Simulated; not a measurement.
**Geometry relaxation, with input and output: LiAl12 (part 1 of 2)**

- system: LiAl12 (slab, 13 atoms in the cell)
- method: DFT PBE, scalar-relativistic, plane waves, PAW, no spin polarisation

The structure derives from an entry of the Crystallography Open Database. The input holds or restrains some coordinates. Figures and captions count atoms from 1; the log counts them from 0 in places.

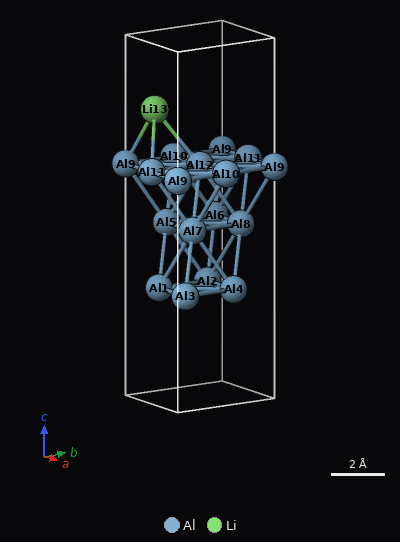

The structure as given in the input (ball-and-stick view of the cell of the calculation, with the vacuum cut short, seen slightly off an axis; atoms are numbered from 1 in the order of the input). Near neighbours in the crystal (not all of them lie inside the picture): Al has 9 Al at 2.83 to 2.86 Å; Al has 12 Al at 2.83 to 2.86 Å; Al has 9 Al at 2.83 to 2.86 Å and 1 Li at 2.48 to 2.98 Å; Li has 3 Al at 2.48 to 2.98 Å.

## The input
```yaml
crystal:
  lattice:
    - [5.7143028096, 0.0, 0.0]
    - [-2.8571514048, 4.948731398, 0.0]
    - [0.0, 0.0, 20.1016425062]
  atoms:
    - { symbol: Al, position: [0.3333333333, 0.1666666667, 0.1989887144] }
    - { symbol: Al, position: [0.3333333333, 0.6666666667, 0.1989887144] }
    - { symbol: Al, position: [0.8333333333, 0.1666666667, 0.1989887144] }
    - { symbol: Al, position: [0.8333333333, 0.6666666667, 0.1989887144] }
    - { symbol: Al, position: [0.1666666667, 0.3333333333, 0.3134533093] }
    - { symbol: Al, position: [0.1666666667, 0.8333333333, 0.3134533093] }
    - { symbol: Al, position: [0.6666666667, 0.3333333333, 0.3134533093] }
    - { symbol: Al, position: [0.6666666667, 0.8333333333, 0.3134533093] }
    - { symbol: Al, position: [0.0, 0.0, 0.427907446] }
    - { symbol: Al, position: [0.0, 0.5, 0.427907446] }
    - { symbol: Al, position: [0.5, 0.0, 0.427907446] }
    - { symbol: Al, position: [0.5, 0.5, 0.427907446] }
    - { symbol: Li, position: [0.25, 0.1666666667, 0.5340961988] }
basis:
  ecutwfc: 420
kpoints:
  mp_grid: { grid: [6, 6, 1] }
hamiltonian:
  xc: pbe
scf:
  occupations: { method: gaussian, width: 0.1 }
output:
  forces: true
  eigenvalues: true
relax:
  adjacent_minimum: "off"
  f_tol: 0.025
  max_steps: 16
  constraints:
    - { sites: [0, 1, 2, 3, 4, 5, 6, 7, 8, 9, 10, 11] }
    - { sites: [12], fix: xy }
efield:
  axis: 3
  dipole_correction: true
  ramp_width: 0.04
```

Machine: 4 threads of Intel Xeon @ 2.50GHz (Skylake/Cascade Lake), 64 GiB of memory available, shared host.

Launched with:
```bash
dft run input.yaml --threads 4 --pin off --max-ram 12288MiB --backend cpu --events-out ev --progress --plain --runs-dir out
```

## What the program printed
```
Engine: dft, x86_64-unknown-linux-gnu
Pseudopotentials: kind: paw
Pseudopotential: Al, paw, valence charge 3, recommended cutoff 420 eV (normal), Al.paw
Pseudopotential: Li, paw, valence charge 3, recommended cutoff 420 eV (normal), Li.paw
Functional definition: PBE
  parameter kappa = 0.804
  parameter beta = 0.06672455060314922
  exchange = pbe_x(kappa = kappa, mu = beta*pi^2/3)
  correlation = pbe_c(beta = beta)
Crystal: 13 atoms, lattice volume = 568.445 Å³
Basis set: ecut = 420 eV, 11155 PW (Γ), exchange–correlation on 80×80×270 points (8 copies of the dense FFT grid, shifted against one another)
Bands: 33, of which v1, the nominal top of the filled ones, is band 20 counted from 1 (19 counted from 0)
Symmetry: 1 space group operations
Space group: P1 (ITA 1), of the structure as read, at distance tolerance 8.3e-5 Å
k-points: 20 of 36 (time reversal used)
Non-local potential: Al, projectors of the file, l = 0: 2, l = 1: 2, l = 2: 1
Non-local potential: Li, projectors of the file, l = 0: 3, l = 1: 2, l = 2: 1
PAW form: soft (Blöchl's): semilocal exchange-correlation on the pseudo side does not see the compensation charge
PAW one-centre angular grid: Al, 110 points (default); XC on 64 Gauss nodes
PAW one-centre angular grid: Li, 110 points (default); XC on 64 Gauss nodes
Initial density: superposition of atomic densities (neutral atoms: chi_scale 0, normalization atom), corrected by the library's trained network
Initial wavefunctions: pseudopotential atomic-orbital guess
Functional: x = pbe(κ = 0.804, μ = 0.2195149727645171), c = pbe(β = 0.06672455060314922)
SCF iter   1: F=—  HF=-6651.749507 eV  |F-HF|=—  |Δ(HF+E_count)|=         —  Δρ=1.81e-3  dr2=3.44e-1  ethr=1.77e-3  p=0.344 e·Å  D=1.09e-1 V/Å  ΔV_dip=-2.20 eV  dr2_dipole=2.65e-1  V_vac-E_F(+/−)=1.91/4.12 eV  ⟨swp⟩=18.0  Hψ=5880  notcnv=0  defer=2
efield: sawtooth ramp at fractional position 0.8465 (placed from the atoms, in the widest stretch of the axis that holds none; the zero of the levels goes with the place), width 0.0400; the density the first Hamiltonian is built on has a dipole p = 0.344 e·Å; the dipole correction subtracts the counter field D = 1.09e-1 V/Å, which shifts the + side's vacuum level by -2.20 eV against the − side's; the planar-averaged density in the ramp window peaks in size at 1.3e-4 e/Å³
preconditioner: auto → LDOS  [metal: Δε(μ)=0.065 eV  Ē_g=5.931 eV  σ=0.100 eV  W_gap=0.35  n_scr=52 (ndim 8)  ℏωp=9.5 eV  f_vac=0.483  D(μ)=7.52/eV (n_scr^D=38)  β→1.0]
SCF iter   2: F=—  HF=-6651.724103 eV  |F-HF|=—  |Δ(HF+E_count)|=   2.54e-2  Δρ=7.22e-4  dr2=2.60e-2  ethr=8.82e-4  p=0.302 e·Å  D=9.61e-2 V/Å  ΔV_dip=-1.93 eV  dr2_dipole=1.12e-2  V_vac-E_F(+/−)=2.13/4.06 eV  ⟨swp⟩=2.0  Hψ=940  notcnv=0  defer=80
SCF iter   3: F=—  HF=-6651.725731 eV  |F-HF|=—  |Δ(HF+E_count)|=   1.63e-3  Δρ=3.22e-4  dr2=2.86e-3  ethr=6.67e-5  p=0.295 e·Å  D=9.39e-2 V/Å  ΔV_dip=-1.89 eV  dr2_dipole=1.92e-7  V_vac-E_F(+/−)=2.13/4.02 eV  ⟨swp⟩=2.5  Hψ=991  notcnv=0  defer=80
SCF iter   4: F=—  HF=-6651.725632 eV  |F-HF|=—  |Δ(HF+E_count)|=   9.89e-5  Δρ=1.08e-4  dr2=4.22e-4  ethr=7.34e-6  p=0.293 e·Å  D=9.34e-2 V/Å  ΔV_dip=-1.88 eV  dr2_dipole=3.03e-5  V_vac-E_F(+/−)=2.14/4.01 eV  ⟨swp⟩=2.1  Hψ=952  notcnv=0  defer=70
SCF iter   5: F=—  HF=-6651.725613 eV  |F-HF|=—  |Δ(HF+E_count)|=   1.93e-5  Δρ=2.55e-5  dr2=2.02e-5  ethr=1.08e-6  p=0.294 e·Å  D=9.34e-2 V/Å  ΔV_dip=-1.88 eV  dr2_dipole=3.94e-7  V_vac-E_F(+/−)=2.13/4.01 eV  ⟨swp⟩=2.4  Hψ=938  notcnv=0  defer=70
SCF iter   6: F=-6651.725616 eV  HF=-6651.725617 eV  |F-HF|=3.21e-7  |Δ(HF+E_count)|=   3.94e-6  Δρ=1.09e-5  dr2=3.77e-6  ethr=4.01e-8  p=0.294 e·Å  D=9.35e-2 V/Å  ΔV_dip=-1.88 eV  dr2_dipole=1.42e-8  V_vac-E_F(+/−)=2.12/4.00 eV  ⟨swp⟩=21.1  Hψ=4349  notcnv=0
WARN: efield: at this solve's end the planar-averaged density reaches 1.27e-5 e/Å³ inside the ramp window [0.7968, 0.9363] (bound 1e-5 e/Å³); the window's nearer edge stands 5.28 Å from this solve's nearest atom along the axis. Its work functions, free energy, forces, stress, dipole, levels and responses can be off, and this figure does not tell by how much. A short vacuum, a low `basis.ecutwfc` or `basis.ecutrho_ratio` and negative occupations (`scf.occupations.method`) can put density there. See the manual's quickstart, § The vacuum guard
SCF 1 converged in 6 iterations: F = -6651.725616 eV  dr2 = 3.77e-6
  greatest PAW one-centre occupation: 1.000 electrons in one spin orbital (limit 2), on the Li atom at site 12 (counted from 0), in its partial waves of l = 0
relax step   1: F+E_penalty+E_count = -6651.72561647 eV  Δ(F+E_penalty+E_count) = +0.000e0 eV  max|allowed force component| = 1.746e-1 eV/Å  Δτ_max = 0.0000 Å  (6 SCF iters, dr2 threshold 1.56e-5 eV, accepted)
Initial density: handed on by an earlier stage of this run
Initial wavefunctions: those handed on with the density
iter 1 solved again at ethr=3.16e-5 eV; its pass at ethr=3.10e-3 eV (dr2=1.23e-2 eV) is discarded
SCF iter   1: F=—  HF=-6651.732522 eV  |F-HF|=—  |Δ(HF+E_count)|=         —  Δρ=6.78e-4  dr2=1.15e-2  ethr=3.16e-5  p=0.294 e·Å  D=9.35e-2 V/Å  ΔV_dip=-1.88 eV  dr2_dipole=2.01e-4  V_vac-E_F(+/−)=2.12/4.00 eV  ⟨swp⟩=1.4  Hψ=1976  notcnv=0  defer=91
efield: sawtooth ramp at fractional position 0.8465 (handed on by an earlier solve), width 0.0400; the density the first Hamiltonian is built on has a dipole p = 0.294 e·Å; the dipole correction subtracts the counter field D = 9.35e-2 V/Å, which shifts the + side's vacuum level by -1.88 eV against the − side's; the planar-averaged density in the ramp window peaks in size at 1.4e-5 e/Å³
preconditioner: auto → LDOS  [metal: Δε(μ)=0.048 eV  Ē_g=5.950 eV  σ=0.100 eV  W_gap=0.26  n_scr=52 (ndim 8)  ℏωp=9.5 eV  f_vac=0.481  D(μ)=8.04/eV (n_scr^D=52)  β→1.0]
SCF iter   2: F=—  HF=-6651.730788 eV  |F-HF|=—  |Δ(HF+E_count)|=   1.73e-3  Δρ=2.42e-4  dr2=1.63e-3  ethr=2.94e-5  p=0.289 e·Å  D=9.20e-2 V/Å  ΔV_dip=-1.85 eV  dr2_dipole=2.19e-4  V_vac-E_F(+/−)=2.16/4.01 eV  ⟨swp⟩=2.5  Hψ=925  notcnv=0  defer=91
SCF iter   3: F=—  HF=-6651.730995 eV  |F-HF|=—  |Δ(HF+E_count)|=   2.06e-4  Δρ=1.14e-4  dr2=2.23e-4  ethr=4.18e-6  p=0.289 e·Å  D=9.20e-2 V/Å  ΔV_dip=-1.85 eV  dr2_dipole=8.47e-6  V_vac-E_F(+/−)=2.16/4.01 eV  ⟨swp⟩=2.4  Hψ=918  notcnv=0  defer=91
SCF iter   4: F=—  HF=-6651.730973 eV  |F-HF|=—  |Δ(HF+E_count)|=   2.18e-5  Δρ=2.74e-5  dr2=1.97e-5  ethr=5.72e-7  p=0.289 e·Å  D=9.19e-2 V/Å  ΔV_dip=-1.85 eV  dr2_dipole=3.22e-8  V_vac-E_F(+/−)=2.17/4.02 eV  ⟨swp⟩=2.1  Hψ=908  notcnv=0  defer=91
SCF iter   5: F=—  HF=-6651.730974 eV  |F-HF|=—  |Δ(HF+E_count)|=   1.11e-6  Δρ=8.85e-6  dr2=3.31e-6  ethr=5.06e-8  p=0.288 e·Å  D=9.18e-2 V/Å  ΔV_dip=-1.85 eV  dr2_dipole=1.38e-6  V_vac-E_F(+/−)=2.17/4.02 eV  ⟨swp⟩=2.5  Hψ=956  notcnv=0  defer=91
SCF iter   6: F=-6651.730974 eV  HF=-6651.730974 eV  |F-HF|=2.82e-7  |Δ(HF+E_count)|=   1.60e-7  Δρ=3.46e-6  dr2=4.04e-7  ethr=4.88e-9  p=0.288 e·Å  D=9.18e-2 V/Å  ΔV_dip=-1.85 eV  dr2_dipole=1.66e-7  V_vac-E_F(+/−)=2.17/4.02 eV  ⟨swp⟩=17.1  Hψ=3927  notcnv=0
WARN: efield: at this solve's end the planar-averaged density reaches 1.61e-5 e/Å³ inside the ramp window [0.7968, 0.9363] (bound 1e-5 e/Å³); the window's nearer edge stands 5.21 Å from this solve's nearest atom along the axis. Its work functions, free energy, forces, stress, dipole, levels and responses can be off, and this figure does not tell by how much. A short vacuum, a low `basis.ecutwfc` or `basis.ecutrho_ratio` and negative occupations (`scf.occupations.method`) can put density there. See the manual's quickstart, § The vacuum guard
SCF 2 converged in 6 iterations: F = -6651.730974 eV  dr2 = 4.04e-7
relax step   2: F+E_penalty+E_count = -6651.73097391 eV  Δ(F+E_penalty+E_count) = -5.357e-3 eV  max|allowed force component| = 2.155e-2 eV/Å  Δτ_max = 0.0728 Å  (6 SCF iters, dr2 threshold 1.91e-6 eV, accepted)
iter 1 solved again at ethr=1.53e-9 eV; its pass at ethr=3.10e-3 eV (dr2=5.98e-7 eV) is discarded
SCF iter   1: F=—  HF=-6651.730942 eV  |F-HF|=—  |Δ(HF+E_count)|=         —  Δρ=3.72e-6  dr2=6.00e-7  ethr=1.53e-9  p=0.288 e·Å  D=9.18e-2 V/Å  ΔV_dip=-1.85 eV  dr2_dipole=3.21e-7  V_vac-E_F(+/−)=2.17/4.02 eV  ⟨swp⟩=1.0  Hψ=1800  notcnv=0
efield: sawtooth ramp at fractional position 0.8465 (handed on by an earlier solve), width 0.0400; the density the first Hamiltonian is built on has a dipole p = 0.288 e·Å; the dipole correction subtracts the counter field D = 9.18e-2 V/Å, which shifts the + side's vacuum level by -1.85 eV against the − side's; the planar-averaged density in the ramp window peaks in size at 1.6e-5 e/Å³
preconditioner: auto → LDOS  [metal: Δε(μ)=0.051 eV  Ē_g=5.958 eV  σ=0.100 eV  W_gap=0.28  n_scr=52 (ndim 8)  ℏωp=9.5 eV  f_vac=0.481  D(μ)=8.12/eV (n_scr^D=52)  β→1.0]
SCF iter   2: F=—  HF=-6651.730974 eV  |F-HF|=—  |Δ(HF+E_count)|=   3.21e-5  Δρ=2.34e-6  dr2=1.00e-7  ethr=1.53e-9  p=0.288 e·Å  D=9.18e-2 V/Å  ΔV_dip=-1.85 eV  dr2_dipole=2.61e-9  V_vac-E_F(+/−)=2.17/4.02 eV  ⟨swp⟩=2.1  Hψ=979  notcnv=0
SCF iter   3: F=-6651.730974 eV  HF=-6651.730974 eV  |F-HF|=1.12e-9  |Δ(HF+E_count)|=   6.67e-8  Δρ=9.15e-7  dr2=2.08e-8  ethr=2.56e-10  p=0.288 e·Å  D=9.18e-2 V/Å  ΔV_dip=-1.85 eV  dr2_dipole=3.25e-9  V_vac-E_F(+/−)=2.17/4.02 eV  ⟨swp⟩=7.2  Hψ=2741  notcnv=0
WARN: efield: at this solve's end the planar-averaged density reaches 1.61e-5 e/Å³ inside the ramp window [0.7968, 0.9363] (bound 1e-5 e/Å³); the window's nearer edge stands 5.21 Å from this solve's nearest atom along the axis. Its work functions, free energy, forces, stress, dipole, levels and responses can be off, and this figure does not tell by how much. A short vacuum, a low `basis.ecutwfc` or `basis.ecutrho_ratio` and negative occupations (`scf.occupations.method`) can put density there. See the manual's quickstart, § The vacuum guard
SCF 3 converged in 3 iterations: F = -6651.730974 eV  dr2 = 2.08e-8
relax step   3: F+E_penalty+E_count = -6651.73097433 eV  Δ(F+E_penalty+E_count) = -4.252e-7 eV  max|allowed force component| = 2.154e-2 eV/Å  Δτ_max = 0.0000 Å  (3 SCF iters, accepted)
```

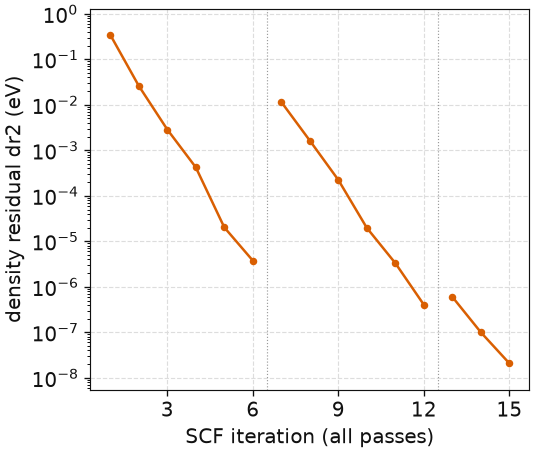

Convergence of the self-consistent field: density residual dr2 against the SCF iteration. The dotted lines part the SCF passes of the relaxation: geometry steps, rejected trials and re-solves on a re-selected basis. The passes take 6, 6 and 3 iterations.

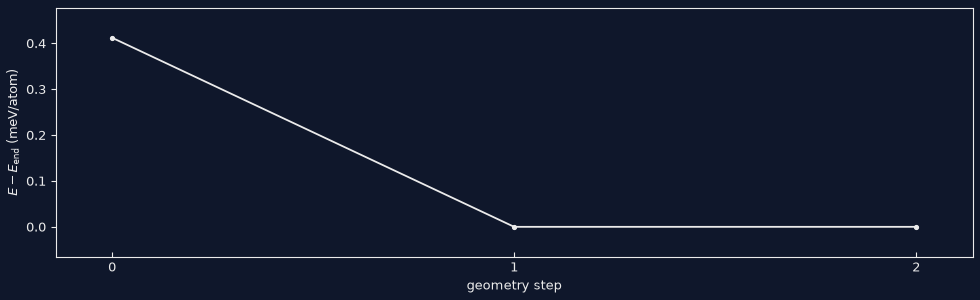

Progress of the restrained relaxation, step by step (the first geometry is step 0 here and step 1 in the log).
